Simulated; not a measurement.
## GdSi2Rh3: parallel and opposed starts

Aim: find out whether GdSi2Rh3 carries moments, and which collinear order costs least.

Calculated with an electronic-structure code; PBEsol with U = 6 eV on Gd f; plane-wave spin-polarised DFT, collinear, default PAW files, self-consistent single point.

## (1) The structure

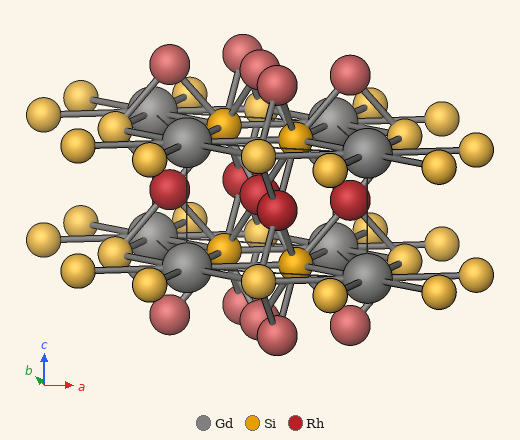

Start, viewed slightly off an axis; gadolinium grey, silicon orange, rhodium red. Some periodic images of atoms are drawn too.

## (2) Order 1, typed as ferro +

A self-consistent run from these starting moments shows which magnetic state they lead to.

All moments start parallel, the simplest order.

input.yaml

```yaml
crystal:
  lattice:
    - [5.5129947586, 0.0, 0.0]
    - [-2.7564973793, 4.7743935119, 0.0]
    - [0.0, 0.0, 3.6489340221]
  atoms:
    - { symbol: Gd, position: [0.0, 0.0, 0.0], spin: 7.0 }
    - { symbol: Si, position: [0.66666667, 0.33333333, 0.0] }
    - { symbol: Si, position: [0.33333333, 0.66666667, 0.0] }
    - { symbol: Rh, position: [0.5, 0.0, 0.5] }
    - { symbol: Rh, position: [0.0, 0.5, 0.5] }
    - { symbol: Rh, position: [0.5, 0.5, 0.5] }
magnetization:
  spin_polarized: true
kpoints:
  mp_grid: { grid: [8, 8, 10] }
hamiltonian:
  xc: pbesol
  hubbard:
    sites: [{ species: Gd, l: f, u_eff: 6.0 }]
    projectors: ortho-atomic
scf:
  occupations: { method: fermi_dirac, width: 0.05 }
  lower_state_search: "off"
checkpoint:
  write: ground.run
  compress: false
  write_wavefunctions: false
  write_every: 100000
output:
  write_density: true
  write_potential: true
  elf: true
  volumetric_format: npy
```

The run is started by

```console
dft run input.yaml --threads 4 --pin off --max-ram 8192MiB --backend cpu --events-out ev --progress --plain --runs-dir out
```

Numbers of over 12 decimals in the logs are rounded to 6 here.

The log of the run:

```text
Engine: dft, aarch64-unknown-linux-gnu
Pseudopotentials: kind: paw
Pseudopotential: Gd, paw, valence charge 18, recommended cutoff 420 eV (normal), Gd.paw
Pseudopotential: Si, paw, valence charge 4, recommended cutoff 420 eV (normal), Si.paw
Pseudopotential: Rh, paw, valence charge 17, recommended cutoff 420 eV (normal), Rh.paw
Functional definition: PBEsol
  exchange = pbesol_x
  correlation = pbesol_c
Crystal: 6 atoms, lattice volume = 96.044 Å³
Basis set: ecut = 420 eV, 1831 PW (Γ)
Bands: 51, of which v1, the nominal top of the filled ones, is band 39 counted from 1 (38 counted from 0)
Symmetry: 24 space group operations
Space group: P6/mmm (ITA 191), of the structure as read, at distance tolerance 4.6e-5 Å
Magnetic group: BNS 191.233 (UNI 1463), of the structure as read, at distance tolerance 4.6e-5 Å
k-points: 60 of 640
Non-local potential: Gd, projectors of the file, l = 0: 3, l = 1: 2, l = 2: 2, l = 3: 3
Non-local potential: Si, projectors of the file, l = 0: 2, l = 1: 2, l = 2: 2
Non-local potential: Rh, projectors of the file, l = 0: 3, l = 1: 2, l = 2: 2, l = 3: 1
PAW form: soft (Blöchl's): semilocal exchange-correlation on the pseudo side does not see the compensation charge
PAW frozen core: Gd, regenerated for the run's functional, and the local potential with it (the file was generated under x = pbe(κ = 0.804, μ = 0.219515), c = pbe(β = 0.066725))
PAW frozen core: Si, regenerated for the run's functional, and the local potential with it (the file was generated under x = pbe(κ = 0.804, μ = 0.219515), c = pbe(β = 0.066725))
PAW frozen core: Rh, regenerated for the run's functional, and the local potential with it (the file was generated under x = pbe(κ = 0.804, μ = 0.219515), c = pbe(β = 0.066725))
PAW one-centre angular grid: Gd, 590 points (default); XC on 64 Gauss nodes
PAW one-centre angular grid: Si, 110 points (default); XC on 64 Gauss nodes
PAW one-centre angular grid: Rh, 590 points (default); XC on 64 Gauss nodes
Initial density: superposition of atomic densities (chi_scale 0.1, normalization cell, long waves kept (reshape's long-wave potential 0.00 eV rms))
Starting moments: Σ|m| = 7 μB on 1 of 6 sites
Initial wavefunctions: pseudopotential atomic-orbital guess
Functional: x = pbesol(κ = 0.804, μ = 0.123457), c = pbesol(β = 0.046)
SCF iter   1: F=—  HF=-29497.551810 eV  |F-HF|=—  |Δ(HF+E_count)|=         —  Δρ=1.77e-1 (↑1.77e-1 ↓1.54e-1)  dr2=6.41e1  dr2_m=1.58e1  M=7.070 μB ∫|m|=7.621 μB  β_m=1.00  ethr=3.10e-3  ⟨swp⟩=6.4  Hψ=22721  notcnv=0  defer=7
preconditioner: auto → Kerker (q_TF=auto, 2.630 Å⁻¹)  [metal: Δε(μ)=0.003 eV  Ē_g=8.755 eV  σ=0.050 eV  W_gap=0.01  n_scr=26 (ndim 8)  ℏωp=27.1 eV  f_vac=0.000  D(μ)=7.79/eV (n_scr^D=82)]
spin=Collinear: Kerker preconditioning applied to the charge; magnetization (m = ρ↑ − ρ↓) channel mixes plain (no charge-response kernel on spin).
SCF iter   2: F=—  HF=-29489.239777 eV  |F-HF|=—  |Δ(HF+E_count)|=    8.31e0  Δρ=6.19e-2 (↑3.56e-2 ↓6.19e-2)  dr2=3.32e0  dr2_m=1.37e0  M=7.084 μB ∫|m|=7.517 μB  β_m=1.00  ethr=3.10e-3  ⟨swp⟩=3.9  Hψ=13602  notcnv=0  defer=245
SCF iter   3: F=—  HF=-29489.552930 eV  |F-HF|=—  |Δ(HF+E_count)|=   3.13e-1  Δρ=1.70e-2 (↑1.37e-2 ↓1.70e-2)  dr2=4.70e-1  dr2_m=1.87e-2  M=7.073 μB ∫|m|=7.412 μB  β_m=1.00  ethr=3.10e-3  ⟨swp⟩=2.8  Hψ=11059  notcnv=0  defer=348
SCF iter   4: F=—  HF=-29491.463518 eV  |F-HF|=—  |Δ(HF+E_count)|=    1.91e0  Δρ=8.49e-3 (↑8.49e-3 ↓8.25e-3)  dr2=1.76e-1  dr2_m=1.64e-4  M=7.072 μB ∫|m|=7.365 μB  β_m=0.30  ethr=6.11e-4  ⟨swp⟩=2.2  Hψ=10865  notcnv=0  defer=367
Mixer restart at iter 4: flushing history
spin-set hold released at iteration 4 (site moments contracting): the magnetisation degrees of freedom join the quasi-Newton model from the next iteration; the mixer history was flushed
SCF iter   5: F=—  HF=-29492.437925 eV  |F-HF|=—  |Δ(HF+E_count)|=   9.74e-1  Δρ=6.56e-3 (↑6.56e-3 ↓6.00e-3)  dr2=1.03e-1  dr2_m=5.94e-4  M=7.069 μB ∫|m|=7.357 μB  β_m=0.65  ethr=2.29e-4  ⟨swp⟩=2.6  Hψ=10004  notcnv=0  defer=367
SCF iter   6: F=—  HF=-29493.350767 eV  |F-HF|=—  |Δ(HF+E_count)|=   9.13e-1  Δρ=2.00e-3 (↑2.00e-3 ↓1.32e-3)  dr2=1.00e-2  dr2_m=8.84e-4  M=7.066 μB ∫|m|=7.337 μB  β_m=0.79  ethr=1.34e-4  ⟨swp⟩=3.0  Hψ=11611  notcnv=0  defer=355
SCF iter   7: F=—  HF=-29493.348790 eV  |F-HF|=—  |Δ(HF+E_count)|=   1.98e-3  Δρ=7.63e-4 (↑7.24e-4 ↓7.63e-4)  dr2=2.19e-3  dr2_m=2.34e-5  M=7.066 μB ∫|m|=7.340 μB  β_m=0.86  ethr=1.30e-5  ⟨swp⟩=2.3  Hψ=9658  notcnv=0  defer=355
SCF iter   8: F=—  HF=-29493.348279 eV  |F-HF|=—  |Δ(HF+E_count)|=   5.11e-4  Δρ=4.05e-4 (↑4.05e-4 ↓3.94e-4)  dr2=1.00e-3  dr2_m=3.94e-6  M=7.067 μB ∫|m|=7.340 μB  β_m=0.77  ethr=2.85e-6  ⟨swp⟩=2.1  Hψ=10670  notcnv=0  defer=353
SCF iter   9: F=—  HF=-29493.348137 eV  |F-HF|=—  |Δ(HF+E_count)|=   1.43e-4  Δρ=1.75e-4 (↑1.72e-4 ↓1.75e-4)  dr2=1.71e-4  dr2_m=1.74e-6  M=7.067 μB ∫|m|=7.341 μB  β_m=0.88  ethr=1.30e-6  ⟨swp⟩=2.2  Hψ=7980  notcnv=0  defer=353
SCF iter  10: F=—  HF=-29493.348107 eV  |F-HF|=—  |Δ(HF+E_count)|=   3.00e-5  Δρ=4.34e-5 (↑4.34e-5 ↓4.13e-5)  dr2=9.58e-6  dr2_m=1.26e-7  M=7.067 μB ∫|m|=7.342 μB  β_m=0.94  ethr=2.22e-7  ⟨swp⟩=2.1  Hψ=8834  notcnv=0  defer=353
SCF iter  11: F=—  HF=-29493.348108 eV  |F-HF|=—  |Δ(HF+E_count)|=   1.63e-6  Δρ=5.21e-6 (↑5.21e-6 ↓4.59e-6)  dr2=1.04e-7  dr2_m=1.35e-9  M=7.067 μB ∫|m|=7.342 μB  β_m=0.97  ethr=1.24e-8  ⟨swp⟩=2.1  Hψ=9524  notcnv=0  defer=353
SCF iter  12: F=-29493.348108 eV  HF=-29493.348108 eV  |F-HF|=1.67e-8  |Δ(HF+E_count)|=   1.40e-9  Δρ=2.14e-6 (↑1.94e-6 ↓2.14e-6)  dr2=1.97e-8  dr2_m=6.32e-11  M=7.067 μB ∫|m|=7.342 μB  ethr=1.30e-10  ⟨swp⟩=10.4  Hψ=21173  notcnv=0
SCF 1 converged in 12 iterations: F = -29493.348108 eV  dr2 = 1.97e-8
  greatest PAW one-centre occupation: 1.000 electrons in one spin orbital (limit 2), on the Rh atom at site 5 (counted from 0), in its partial waves of l = 0
SCF converged after 12 iterations
Magnetization: 7.0667 μB (42.0334 up, 34.9666 down)
Absolute magnetization: 7.3403 μB (∫|ρ↑−ρ↓|, with the PAW one-centre terms)
Spin contamination: 0.0398 ħ² per cell (⟨S²⟩ above its minimum at these occupations)
Per-site moments (μB) at R_I (Å): [(7.078905, 1.312958), (-0.00545168, 0.998679), (-0.00545168, 0.998679), (-0.036751, 0.998679), (-0.036751, 0.998679), (-0.036751, 0.998679)]
Free energy (F): -29493.348108 eV
Harris-Foulkes:  -29493.348108 eV  (|F-HF|=1.67e-8)
Internal energy: -29493.335691 eV  (E = F + TS)
E sigma→0 (E₀):  -29493.341900 eV
Entropy (-TS):   -0.012417 eV (-2.069 meV/atom)
Fermi energy:    17.023473 eV
--- Per-component energies (eV) ---
  E_band       = -420.950852
  E_kinetic    = 2218.854991
  E_local      = -8130.925650  (includes V_loc(G=0)·N_el)
  E_nonlocal   = 1407.504477
  E_hartree    = 3109.985244
  E_xc         = -1009.980484
  E_vxc        = -1189.304325  (∫ρ·V_xc dr)
  E_hubbard    = 0.108983  (on-site DFT+U / exact-exchange correction)
  E_vhub       = -20.850896  (the Hubbard potential's part of the band-sum identity)
  E_paw        = -17915.901231  (= ΣΔE_a)
  E_vpaw       = -926.189966  (= ΣTr[D̂ρ^β])
  E_aug_tail   = 0.002569  (compensation charges beyond the density's cutoff)
  E_ewald      = -9174.537481
  E_core_change = 1.552891  (= ΣΔE_core)
  E_smearing   = -0.012417  (= −TS)
  E_closure    = -0.000000  (closes the sum)
  Σ components = -29493.348108   (vs F -29493.348108, Δ=0.00e0)
--- Band table (eV; the first three rows and the last of 120) ---
  k-point 0 ↑: bands = [... 35 lower, 15.3102, 15.5859, 15.5859, 15.7656, 15.8953, 15.8953, 16.6259, 17.4496, ... 8 higher]
  k-point 1 ↑: bands = [... 35 lower, 15.2667, 15.5991, 15.5991, 15.7327, 16.0712, 16.0712, 16.2392, 17.4505, ... 8 higher]
  k-point 2 ↑: bands = [... 35 lower, 15.1737, 15.4982, 15.6327, 15.6327, 15.6486, 16.3472, 16.3472, 17.4528, ... 8 higher]
  k-point 59 ↓: bands = [... 35 lower, 15.9715, 17.1982, 19.7177, 19.8182, 19.8483, 19.8775, 19.9098, 19.9180, ... 8 higher]
Occupation matrices written to <dir>
```

Wall time 12 s (4 threads of Arm Neoverse V2, shared host); peak memory 0.81 GiB.

In the SCF lines HF is the Harris–Foulkes energy and dr2 the Hartree energy of the density residual, in eV; the loop may stop once dr2 is under the threshold and the program's other checks hold. Hψ counts applications of the Hamiltonian.

Site moment by atom:

```csv
atom,site moment (μB)
Gd1,7.08
Si2,-0.01
Si3,-0.01
Rh4,-0.04
Rh5,-0.04
Rh6,-0.04
```

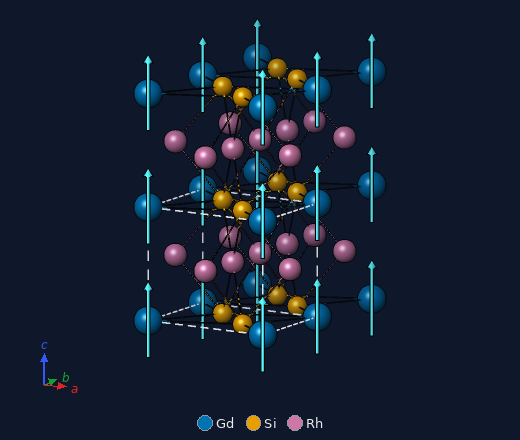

Site moment as arrows, the longest 7.08 μB. Up and down stand for the sign. Arrows give size and sign along the axis of quantisation, drawn up and down the page. 1×2×2 cells are drawn. Some periodic images of atoms are drawn too.

The run ends ferromagnetic, with moments up to 7.08 μB.

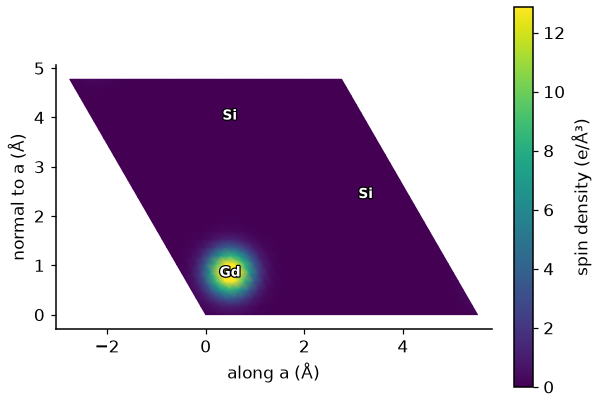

Spin density in the ab plane at fractional z = 0.000, with atoms of Gd and Si within 0.2 Å of it. The map starts off the cell's origin, so that atoms lie inside it.

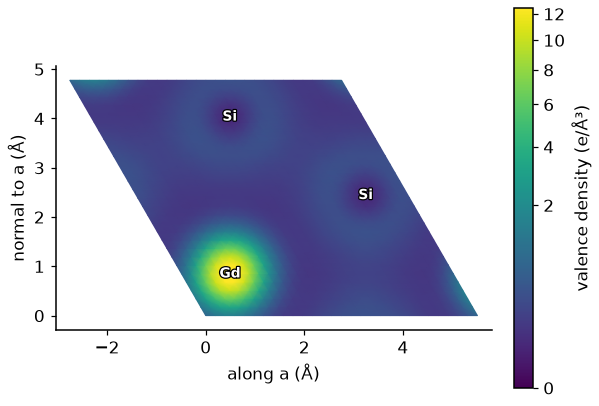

Valence density in the ab plane at fractional z = 0.000, with atoms of Gd and Si within 0.2 Å of it. It is the smooth field of the valence electrons, not physical close to the nuclei. The map starts off the cell's origin, so that atoms lie inside it. The colour scale is stretched toward low values.

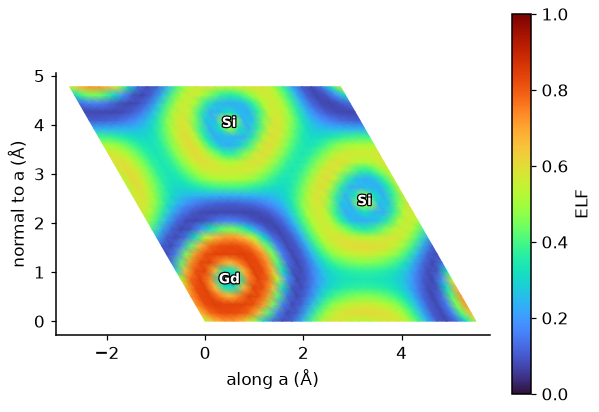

ELF in the ab plane at fractional z = 0.000, with atoms of Gd and Si within 0.2 Å of it. It is the smooth field of the valence electrons, not physical close to the nuclei. The map starts off the cell's origin, so that atoms lie inside it.

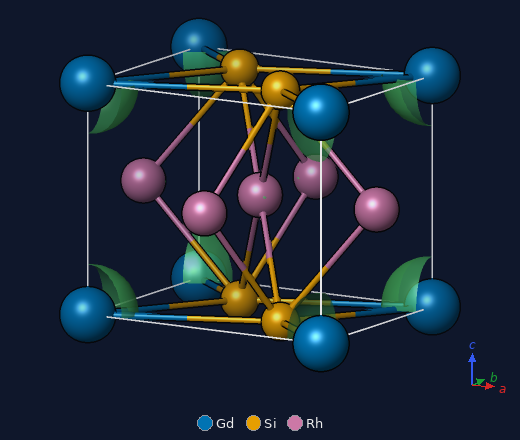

Surface of ELF = 0.77.

## (3) Start 2: antiferro q=(0,1/2,1/2) +−

Wavevectors q are in fractions of the reciprocal vectors of the first cell as typed.

Opposed moments come next.

The cell is doubled to 12 atoms to hold this order.

input.yaml, the sections that differ from step 2:

```yaml
crystal:
  lattice:
    - [5.5129947586, 0.0, 0.0]
    - [-5.5129947586, 9.5487870238, 0.0]
    - [-2.7564973793, 4.7743935119, 3.6489340221]
  atoms:
    - { symbol: Gd, position: [0.0, 0.0, 0.0], spin: 7.0 }
    - { symbol: Gd, position: [0.0, 0.5, 0.0], spin: -7.0 }
    - { symbol: Si, position: [0.66666667, 0.166666665, 0.0] }
    - { symbol: Si, position: [0.66666667, 0.666666665, 0.0] }
    - { symbol: Si, position: [0.33333333, 0.333333335, 0.0] }
    - { symbol: Si, position: [0.33333333, 0.833333335, 0.0] }
    - { symbol: Rh, position: [0.5, 0.75, 0.5] }
    - { symbol: Rh, position: [0.5, 0.25, 0.5] }
    - { symbol: Rh, position: [0.0, 0.0, 0.5] }
    - { symbol: Rh, position: [0.0, 0.5, 0.5] }
    - { symbol: Rh, position: [0.5, 0.0, 0.5] }
    - { symbol: Rh, position: [0.5, 0.5, 0.5] }
kpoints:
  mp_grid: { grid: [10, 10, 10] }
# magnetization, hamiltonian, scf, checkpoint: as in step 2
# output: removed
```

The log of the run:

```text
[...]
Crystal: 12 atoms, lattice volume = 192.089 Å³
Basis set: ecut = 420 eV, 3703 PW (Γ)
Bands: 101, of which v1, the nominal top of the filled ones, is band 77 counted from 1 (76 counted from 0)
Symmetry: 8 space group operations
[...]
k-points: 171 of 1000
[...]
Starting moments: Σ|m| = 14 μB on 2 of 12 sites
Starting magnetic order: antiferromagnet; a translation exchanges its spin sublattices: spin-degenerate at every k-point
[...]
the translation (0, 0.5, 0) carries every atom to within crystal.symmetry.tolerance of an atom of its element with the starting moment reversed, but both spin channels are solved: the dense FFT box has an odd point count along it
SCF iter   1: F=—  HF=-58995.189018 eV  |F-HF|=—  |Δ(HF+E_count)|=         —  Δρ=1.66e-1 (↑1.66e-1 ↓1.66e-1)  dr2=1.32e2  dr2_m=3.15e1  M=-0.000 μB ∫|m|=14.896 μB  β_m=1.00  ethr=3.10e-3  ⟨swp⟩=6.0  Hψ=128454  notcnv=0  defer=58
[...]
SCF iter  13: F=-58986.700686 eV  HF=-58986.700686 eV  |F-HF|=6.11e-9  |Δ(HF+E_count)|=   3.68e-8  Δρ=9.72e-7 (↑9.72e-7 ↓9.67e-7)  dr2=9.61e-9  dr2_m=1.03e-11  M=0.000 μB ∫|m|=14.459 μB  ethr=5.13e-11  ⟨swp⟩=3.0  Hψ=63318  notcnv=0
SCF 1 converged in 13 iterations: F = -58986.700686 eV  dr2 = 9.61e-9
[...]
SCF converged after 13 iterations
Magnetization: 0.0000 μB (77.0000 up, 77.0000 down)
Absolute magnetization: 14.4590 μB (∫|ρ↑−ρ↓|, with the PAW one-centre terms)
[...]
Per-site moments (μB) at R_I (Å): [(7.073687, 1.312958), (-7.073687, 1.312958), (-0.00120339, 0.998679), (0.00120342, 0.998679), (0.00120342, 0.998679), (-0.00120339, 0.998679), (9.884452657545213e-9, 0.998679), (9.884452639053544e-9, 0.998679), (-1.1960448945890852e-8, 0.998679), (-1.1960449956559357e-8, 0.998679), (-1.1960449281218236e-8, 0.998679), (-1.1960449230084413e-8, 0.998679)]
Free energy (F): -58986.700686 eV
[...]
Internal energy: -58986.679581 eV  (E = F + TS)
E sigma→0 (E₀):  -58986.690134 eV
Entropy (-TS):   -0.021106 eV (-1.759 meV/atom)
Fermi energy:    16.966034 eV
[...]
Occupation matrices written to <dir>
```

The job ended after 2.3 min (4 threads; peak memory 5 GiB; 9.3 min of CPU time).

Site moment by atom:

```csv
atom,site moment (μB)
Gd1,7.07
Gd2,-7.07
Si3,0.00
Si4,0.00
Si5,0.00
Si6,0.00
Rh7,0.00
Rh8,0.00
Rh9,0.00
Rh10,0.00
Rh11,0.00
Rh12,0.00
```

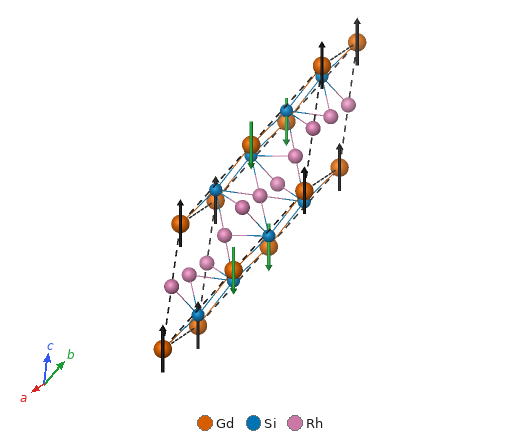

Site moment as arrows, the longest 7.07 μB. Up and down stand for the sign. Arrows give size and sign along the axis of quantisation, drawn up and down the page. The two directions have two colours. Some periodic images of atoms are drawn too.

The run ends antiferromagnetic, with moments up to 7.07 μB, 0.373 meV an atom below the first run in free energy.

(Continued in part 2 of 2.)

[Logs and program files are shortened in this print: banners, set-up blocks, solver, clock and traceback lines can be left out without a mark of their own.]

[Logs are printed without paths, hosts, clocks, repeated set-up lines and the standing remarks that a program may print on its own settings, such as how far it seeks lower states.]

[Hosts, paths, dates, database ids (printed as entryN), source tags and the programs' standing remarks are cut or masked in the printed files.]

[Where a cell is said to come from a database of computed structures, the database is the Materials Project.]
